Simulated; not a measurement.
# How the atoms sit in Na₄W₉O₂₇

Na₄W₉O₂₇ (space group C2/m, No. 12); a = 17.963 Å, b = 5.417 Å, c = 11.488 Å and β = 115.2°. This is the relaxed structure, by PBEsol.

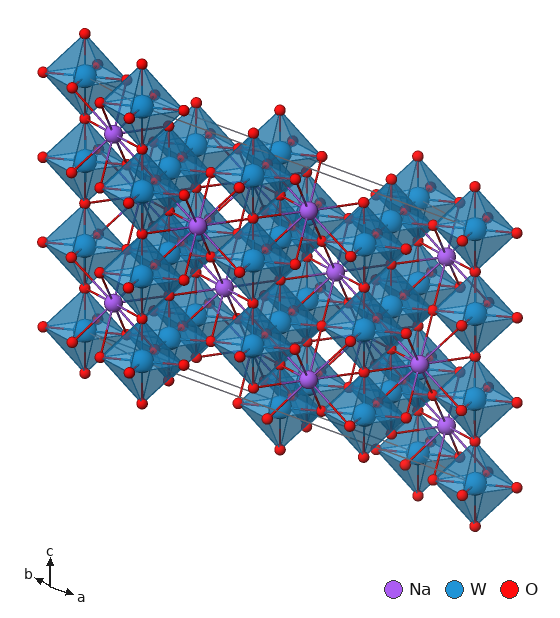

The W atoms sit inside the shaded polyhedra. Thin lines mark the conventional cell. Atoms beyond the cell are drawn where they complete the neighbours of those inside.

Around each Na lie twelve O, at the corners of a cuboctahedron, 2.69–2.71 Å away. Each W has six O neighbours, 1.90–1.93 Å away, at the corners of an octahedron. The NaO₁₂ cuboctahedra share faces and corners with one another. The WO₆ octahedra share corners with one another. The bonds link all atoms into one three-dimensional net.

With 2 formula units in a cell of 1011.2 Å³ the density is 7.16 g/cm³. The run says nothing on whether this crystal structure is the stable one.

The run (cell relaxation, PBEsol, Na4W9O27, 40 atoms, k-mesh 8×8×4, cutoff 420 eV) took 13 min on 4 threads of Arm Neoverse V2, shared host.
